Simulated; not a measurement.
**A Fermi-surface study of a TiNbS$_{4}$ monolayer (space group of the slab cell P2/m)**

```cif
data_structure
_symmetry_space_group_name_H-M 'P 1'
_symmetry_Int_Tables_number 1
_cell_length_a 5.9113
_cell_length_b 3.4019
_cell_length_c 15.9841
_cell_angle_alpha 90.000
_cell_angle_beta 90.000
_cell_angle_gamma 90.000
_cell_volume 321.43
loop_
_atom_site_label
_atom_site_type_symbol
_atom_site_fract_x
_atom_site_fract_y
_atom_site_fract_z
_atom_site_occupancy
Ti1 Ti 0.50000 0.50000 0.50000 1
Nb1 Nb 0.00000 0.00000 0.50000 1
S1 S 0.17234 0.50000 0.59335 1
S2 S 0.33800 0.00000 0.40910 1
S3 S 0.66200 0.00000 0.59090 1
S4 S 0.82766 0.50000 0.40665 1
```

Computed with DFT PBE, scalar-relativistic, plane waves, PAW; levels and slopes on a dense k mesh at the converged density. No spin polarisation. Mesh 24×40×1, interpolated with the band slopes. Unrelaxed database geometry. The cell comes from a database of computed structures, not from a measurement.

## 1. The sheets

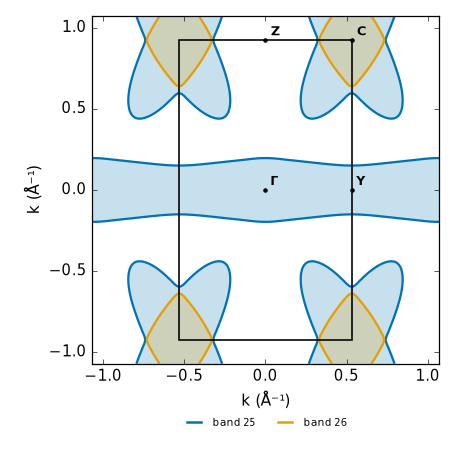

Computed Fermi surface of this layer. Contours mark where each band crosses the level; filled states are shaded.

Q: Summarise the topology of this Fermi surface.

A: Two bands cross the Fermi level.

Band 25: one electron pocket centred at C (24 % of the zone) and open lines that run across the zone parallel to Γ–Y.
Band 26: one electron closed contour centred at C (6.9 % of the zone).

Q: How large is the density of states at the Fermi level?

A: The density of states at the Fermi level is 2.4 states/eV per primitive cell.

## 2. Shifting the Fermi level

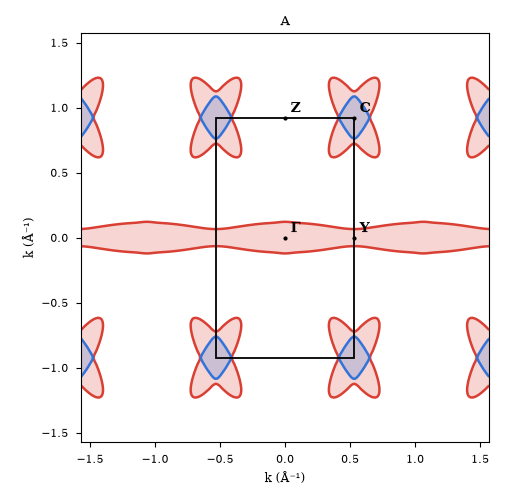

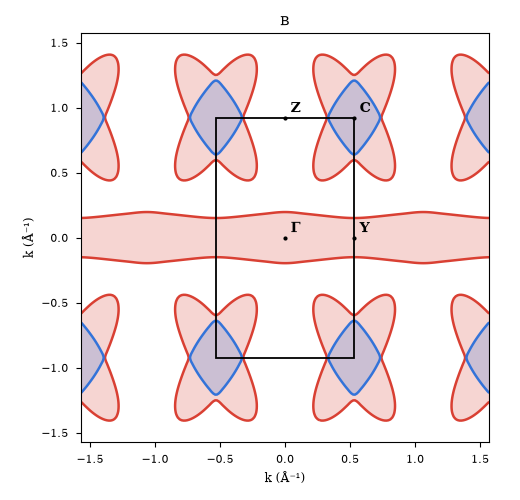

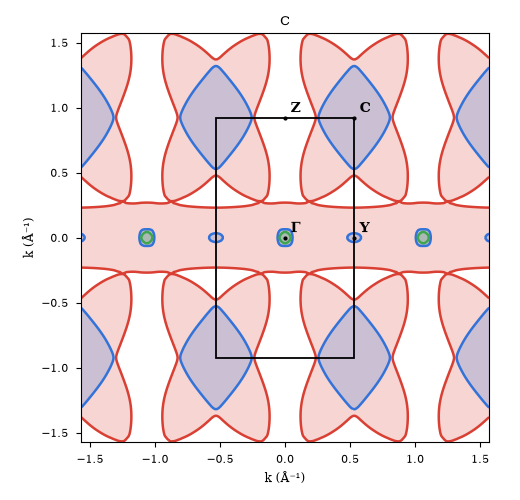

Constant-energy contours of this layer at the Fermi level, 0.25 eV below it and 0.25 eV above it, in shuffled order (rigid bands, one colour a band; states under the level are shaded).

Q: Order the panels by energy.

A: A lies 0.25 eV below, B is the Fermi surface and C lies 0.25 eV above: electron regions grow and hole regions shrink with energy.

Q: What does the calculation give for the electrons per cell that each shift takes, and for the density of states?

A: Lowering the level removes 0.56 electrons per primitive cell and raising it adds 0.71. The density of states goes from 2.1 through 2.4 to 4.4 states/eV.

## 3. Nesting

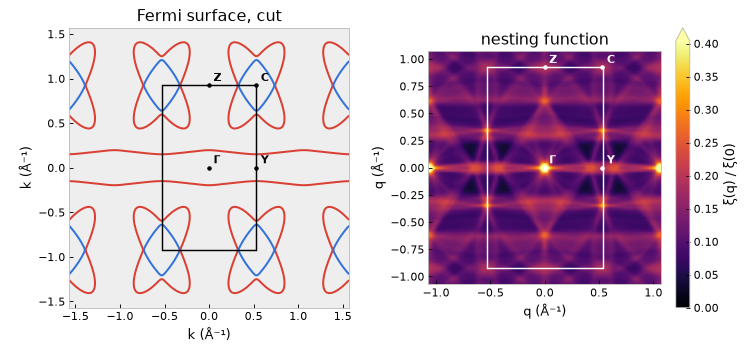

This layer: a cut of the Fermi surface and the nesting function ξ(q) = Σ δ(ε_k) δ(ε_k+q) over all sheets (each δ a Gaussian as wide as the level changes between mesh points, at least 0.03 eV; heights depend on it), both in the plane of the sheet.

Q: Where does the nesting function have its highest maximum apart from q = 0?

A: The highest maximum lies on the C–Y line, at q = (−0.50, 0.19, 0.00) in units of the primitive reciprocal vectors. It reaches 0.37 of the value at q = 0, against a mean of 0.13. A peak of ξ alone doesn't prove an instability there.

## 4. Cuts and bands

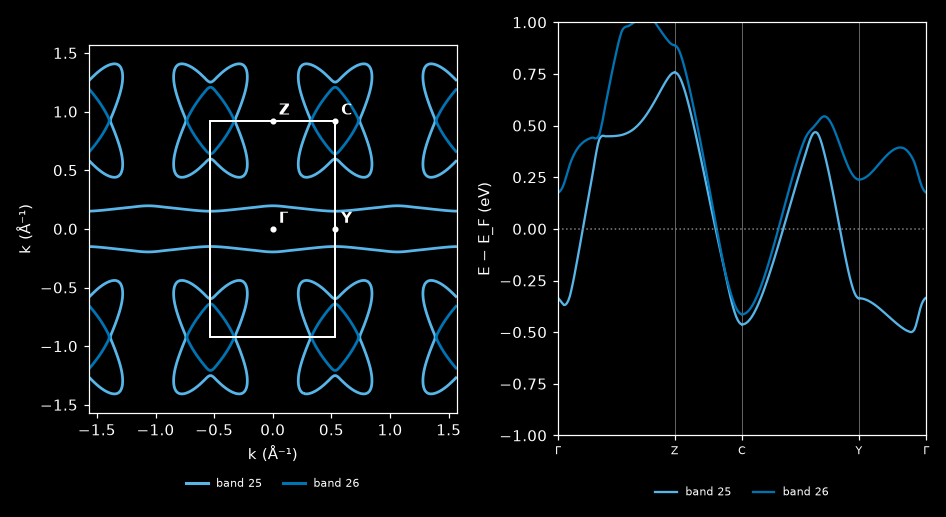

This layer: cut through the Fermi surface in the plane of the sheet, and the bands that cross the Fermi level.

Q: Give each band's level at the labelled points, in eV from the Fermi level.

A:
```tsv
band	Γ	Z	Y	C
band 25	−0.33	+0.76	−0.34	−0.46
band 26	+0.17	+0.89	+0.24	−0.41
```

Negative values are filled states.

Spin-orbit coupling is left out; with Nb it can split, shift or remove sheets. A magnetic state wasn't tried and may lie lower. Necks and pockets thinner than about two mesh steps aren't resolved, so separate pockets may in truth be joined.

The run (self-consistency and the dense mesh) took 83 s on 2 threads of Arm Neoverse V2, with other jobs on the host, peak memory 1.5 GiB.
